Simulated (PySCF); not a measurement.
# UBP86/ANO-RCC-VDZ (sfX2C) run of C4H6B (SMILES C[B]C#CC)

What is the vertical ionisation energy of C4H6B at UBP86/ANO-RCC-VDZ (sfX2C)? The job is set up through a Python script.

Program for the calculation: PySCF 2.14.0.

### 1 The molecule

The species is C4H6B (11 atoms), meant as a doublet with charge 0. As SMILES, `C[B]C#CC`. Geometry: relaxed at GFN2-xTB.

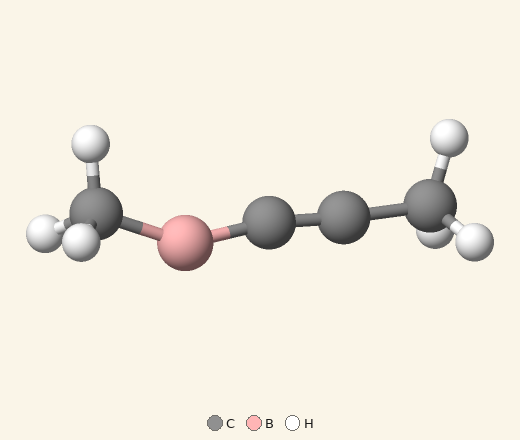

Viewed from a chosen angle; carbon grey, boron pink, hydrogen white.

### 2 A single-point energy at UBP86/ANO-RCC-VDZ (sfX2C)

The input, calc.py:

```python
# C[B]C#CC
from pyscf import gto, dft

mol = gto.M(
    atom=[
    ('C', (-1.523370, -1.415910, 1.835390)),
    ('B', (-0.367620, -0.978830, 0.899370)),
    ('C', (0.169710, -0.067640, -0.049490)),
    ('C', (0.797850, 0.610650, -0.868220)),
    ('C', (1.460410, 1.458780, -1.825720)),
    ('H', (-1.184820, -1.526140, 2.866470)),
    ('H', (-1.915920, -2.389140, 1.538970)),
    ('H', (-2.365200, -0.717800, 1.844550)),
    ('H', (0.874400, 2.355000, -2.050380)),
    ('H', (2.434010, 1.765410, -1.437980)),
    ('H', (1.620540, 0.905610, -2.752950)),
],
    basis='ano-rcc-vdz',
    max_memory=1860,
    verbose=3,
    spin=1,
)

mf = dft.UKS(mol)
mf.xc = 'bp86'
mf = mf.sfx2c1e()
mf.grids.level = 4
mf.conv_tol = 1e-10
mf.kernel()
if not mf.converged:
    mf = mf.newton().run(mf.mo_coeff, mf.mo_occ)

etot = mf.e_tot
print('E = %.10f Eh' % etot)
```

Run with:

```bash
$ OMP_NUM_THREADS=1 python calc.py
```

Log:

```text
WARN: HOMO -0.161383157611019 >= LUMO -0.161383157611018

converged SCF energy = -180.835907402722  <S^2> = 0.75709256  2S+1 = 2.00708
E = -180.8359074027 Eh
```

It took 30 s on 1 thread of Arm Neoverse V1, shared host; peak memory 0.34 GiB.

### 3 The singlet cation, same level

The input, job.py:

```python
from pyscf import gto, dft

molecule = gto.M(
    atom='''
C   -1.523370  -1.415910   1.835390
B   -0.367620  -0.978830   0.899370
C    0.169710  -0.067640  -0.049490
C    0.797850   0.610650  -0.868220
C    1.460410   1.458780  -1.825720
H   -1.184820  -1.526140   2.866470
H   -1.915920  -2.389140   1.538970
H   -2.365200  -0.717800   1.844550
H    0.874400   2.355000  -2.050380
H    2.434010   1.765410  -1.437980
H    1.620540   0.905610  -2.752950
''',
    verbose=4,
    basis='ano-rcc-vdz',
    spin=0,
    max_memory=1860,
    charge=1,
)

myscf = dft.RKS(molecule)
myscf.xc = 'bp86'
myscf = myscf.sfx2c1e()
myscf.conv_tol = 1e-10
myscf.grids.level = 4
myscf.kernel()
if not myscf.converged:
    myscf = myscf.newton().run(myscf.mo_coeff, myscf.mo_occ)

etot = myscf.e_tot
print('E(%s) = %.9f' % ('BP86', etot))
```

Run with:

```bash
$ OMP_NUM_THREADS=1 python job.py
```

Log:

```text
PySCF version 2.14.0

[INPUT] num. atoms = 11
[INPUT] num. electrons = 34
[INPUT] charge = 1
[INPUT] spin (= nelec alpha-beta = 2S) = 0
[INPUT] symmetry False subgroup None
[INPUT] Mole.unit = angstrom
[INPUT] Symbol           X                Y                Z      unit          X                Y                Z       unit  Magmom
[INPUT]  1 C     -1.523370000000  -1.415910000000   1.835390000000 AA   -2.878752086379  -2.675682117033   3.468384431765 Bohr   0.0
[INPUT]  2 B     -0.367620000000  -0.978830000000   0.899370000000 AA   -0.694701117913  -1.849720622508   1.699562984650 Bohr   0.0
[INPUT]  3 C      0.169710000000  -0.067640000000  -0.049490000000 AA    0.320705420600  -0.127821075066  -0.093522545905 Bohr   0.0
[INPUT]  4 C      0.797850000000   0.610650000000  -0.868220000000 AA    1.507717988484   1.153961257966  -1.640698015870 Bohr   0.0
[INPUT]  5 C      1.460410000000   1.458780000000  -1.825720000000 AA    2.759774929576   2.756694675993  -3.450110780141 Bohr   0.0
[INPUT]  6 H     -1.184820000000  -1.526140000000   2.866470000000 AA   -2.238985306907  -2.883986627744   5.416843244282 Bohr   0.0
[INPUT]  7 H     -1.915920000000  -2.389140000000   1.538970000000 AA   -3.620564076577  -4.514820273243   2.908231813922 Bohr   0.0
[INPUT]  8 H     -2.365200000000  -0.717800000000   1.844550000000 AA   -4.469580229821  -1.356445412213   3.485694323066 Bohr   0.0
[INPUT]  9 H      0.874400000000   2.355000000000  -2.050380000000 AA    1.652376523320   4.450305023351  -3.874656651286 Bohr   0.0
[INPUT] 10 H      2.434010000000   1.765410000000  -1.437980000000 AA    4.599612284453   3.336141397568  -2.717388372602 Bohr   0.0
[INPUT] 11 H      1.620540000000   0.905610000000  -2.752950000000 AA    3.062376773903   1.711354875667  -5.202321534621 Bohr   0.0

nuclear repulsion = 122.664900204513
number of shells = 16
number of NR pGTOs = 253
number of NR cGTOs = 57
basis = ano-rcc-vdz
ecp = {}

******** <class 'pyscf.x2c.sfx2c1e.sfX2C1eRKS'> ********
method = sfX2C1eRKS
initial guess = minao
damping factor = 0
level_shift factor = 0
DIIS = <class 'pyscf.scf.diis.CDIIS'>
diis_start_cycle = 1
diis_space = 8
diis_damp = 0
SCF conv_tol = 1e-10
SCF conv_tol_grad = None
SCF max_cycles = 50
direct_scf = True
direct_scf_tol = 1e-13
XC library pyscf.dft.libxc version 7.0.0
    S. Lehtola, C. Steigemann, M. J.T. Oliveira, and M. A.L. Marques.,  SoftwareX 7, 1–5 (2018)
XC functionals = bp86
    A. D. Becke.,  Phys. Rev. A 38, 3098 (1988)
    J. P. Perdew.,  Phys. Rev. B 33, 8822 (1986)
radial grids:
    Treutler-Ahlrichs [JCP 102, 346 (1995); DOI:10.1063/1.469408] (M4) radial grids

becke partition: Becke, JCP 88, 2547 (1988); DOI:10.1063/1.454033
pruning grids: <function nwchem_prune>
grids dens level: 4
symmetrized grids: False
atomic radii adjust function: <function treutler_atomic_radii_adjust>
small_rho_cutoff = 0

******** <class 'pyscf.x2c.sfx2c1e.SpinFreeX2CHelper'> ********
approx = 1e
xuncontract = 1
Set gradient conv threshold to 1e-05
Initial guess from minao.
tot grids = 236784
init E= -181.184985820903
  HOMO = -0.339836512221379  LUMO = -0.161383157611019  gap/eV = 4.85596
cycle= 1 E= -180.53334532013  delta_E= 0.652  |g|= 0.518  |ddm|=  4.6
  HOMO = -0.449964482479073  LUMO = -0.351279753658508  gap/eV = 2.68535
cycle= 2 E= -180.413396557277  delta_E= 0.12  |g|= 0.831  |ddm|= 1.45
  HOMO = -0.478214852837181  LUMO = -0.335077553940587  gap/eV = 3.89496
cycle= 3 E= -180.592453609354  delta_E= -0.179  |g|= 0.196  |ddm|= 1.02
  HOMO = -0.483302582141658  LUMO = -0.335384848386855  gap/eV = 4.02505
cycle= 4 E= -180.602575760562  delta_E= -0.0101  |g|= 0.0796  |ddm|= 0.324
  HOMO = -0.484379873258456  LUMO = -0.341102467035585  gap/eV = 3.89878
cycle= 5 E= -180.604753886397  delta_E= -0.00218  |g|= 0.016  |ddm|= 0.124
  HOMO = -0.483637634747634  LUMO = -0.339736861566835  gap/eV = 3.91574
cycle= 6 E= -180.604832598419  delta_E= -7.87e-05  |g|= 0.00379  |ddm|= 0.0217
  HOMO = -0.483069592571784  LUMO = -0.339345147334856  gap/eV = 3.91094
cycle= 7 E= -180.604836848817  delta_E= -4.25e-06  |g|= 0.00113  |ddm|= 0.0062
  HOMO = -0.483224236203967  LUMO = -0.339436841145959  gap/eV = 3.91265
cycle= 8 E= -180.604837263353  delta_E= -4.15e-07  |g|= 0.000326  |ddm|= 0.00219
  HOMO = -0.483215118094864  LUMO = -0.33944470342231  gap/eV = 3.91219
cycle= 9 E= -180.604837286022  delta_E= -2.27e-08  |g|= 0.000109  |ddm|= 0.000402
  HOMO = -0.483216627084428  LUMO = -0.339435894452684  gap/eV = 3.91247
cycle= 10 E= -180.604837293621  delta_E= -7.6e-09  |g|= 2.32e-05  |ddm|= 0.000227
  HOMO = -0.483215866894302  LUMO = -0.339436522079182  gap/eV = 3.91244
cycle= 11 E= -180.604837293854  delta_E= -2.33e-10  |g|= 5.53e-06  |ddm|= 5.3e-05
  HOMO = -0.483216054208035  LUMO = -0.33943653341875  gap/eV = 3.91244
cycle= 12 E= -180.604837293866  delta_E= -1.22e-11  |g|= 2.56e-07  |ddm|= 1.11e-05
  HOMO = -0.483216066294642  LUMO = -0.339436533466889  gap/eV = 3.91244
Extra cycle  E= -180.604837293866  delta_E= 2.27e-13  |g|= 8.74e-07  |ddm|= 1.44e-06
converged SCF energy = -180.604837293866
E(BP86) = -180.604837294
```

Run time: 20 s. Hardware: 1 thread of Arm Neoverse V1, shared host; peak memory 0.33 GiB.

### 4 Summary of results

Level: UBP86/ANO-RCC-VDZ (sfX2C).

| quantity | value |
| --- | --- |
| doublet C4H6B: total energy | -180.83591 Eh |
| doublet C4H6B: dipole moment | 1.24 D |
| doublet C4H6B: HOMO energy (highest over α and β) | -3.21 eV |
| doublet C4H6B: LUMO energy (lowest over α and β) | -2.55 eV |
| doublet C4H6B: ⟨S²⟩ | 0.757 |
| singlet cation: total energy | -180.60484 Eh |
| singlet cation: HOMO energy | -13.15 eV |
| singlet cation: LUMO energy | -9.24 eV |
| singlet cation: HOMO–LUMO gap | 3.91 eV |
| vertical ionisation energy (to the singlet cation) | 6.288 eV |

In words: The vertical ionisation energy comes to 6.29 eV (145 kcal/mol). Only the singlet of the ionised species was computed; a triplet could lie lower. Mulliken charges (doublet C4H6B) run from -0.42 on C1 to +0.17 on B2. Mulliken charges (singlet cation) run from -0.42 on C1 to +0.53 on B2.
